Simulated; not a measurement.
# Pb on the Ba site in BaZrO₃: how the atoms around it move

Pb on the Ba site in BaZrO₃, a crystal with space group Pm3̄m: charge state −1, in a supercell of 40 atoms whose total spin moment was set to 1 μB. The atoms were relaxed with r²SCAN.

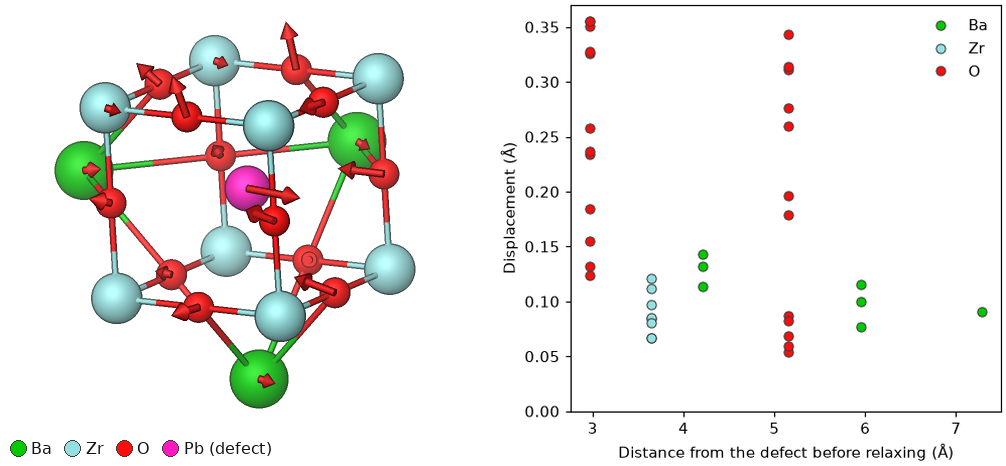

Left: the surroundings of the defect before relaxing, with arrows 3 times as long as the displacements. Right: how far each other atom moves.

The nearest neighbours of the Pb atom are twelve O. Some of them move toward it and others away: O from 2.97 Å to 2.38–3.55 Å. Four Zr from farther out come as near as that, 3.43–3.48 Å away. Pb itself leaves the site's centre by 0.43 Å. The largest displacement of another atom is 0.36 Å; beyond 4.2 Å, half the shortest distance between a defect and its periodic image, no atom moves by more than 0.35 Å.

Measured cost: 5.8 min on 4 threads of Arm Neoverse V2, shared host (relaxation of atoms, r2SCAN, spin-polarised, Ba7Zr8PbO24, 40 atoms, charge -1, k-mesh 1×1×1, cutoff 500 eV).
